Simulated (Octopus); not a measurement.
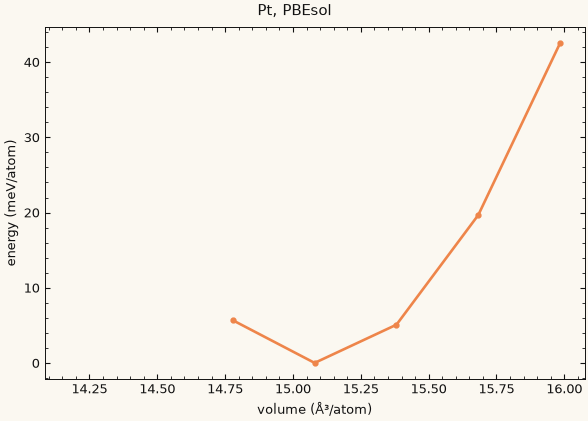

The figure shows the energy against volume for Pt, space group Fm-3m (No. 225).

Structure:
```xyz
1
Lattice="0.0000 1.9609 1.9609 1.9609 0.0000 1.9609 1.9609 1.9609 0.0000" Properties=species:S:1:pos:R:3 pbc="T T T"
Pt    0.0000    0.0000    0.0000
```

Method: DFT on a real-space grid with pseudopotentials, no spin polarisation; energies at scaled volumes of the given cell, shape and fractions fixed, counted from the fit's minimum, third-order Birch-Murnaghan fit (Octopus 16.4). Level: PBEsol.

- k mesh: 12×12×12
- occupations: Fermi–Dirac
- smearing width: 0.05 eV
- potentials: pseudodojo_pbesol
- program settings: grid points 21,21,21

The points at volume 14.18 Å³/atom and 14.48 Å³/atom are left out of the plot. What values does the calculation give there?

| volume (Å³/atom) | energy (meV/atom) |
| --- | --- |
| 14.18 | 53.72 |
| 14.48 | 22.39 |

Caveats: spin-orbit coupling left out, heavy elements.

Cost: 8 timed runs behind this (PBEsol equation of state) took 3.7 to 29 min of wall time each (median 4.2 min), on one thread of Arm Neoverse V1. The hosts were shared, so the times are rough.
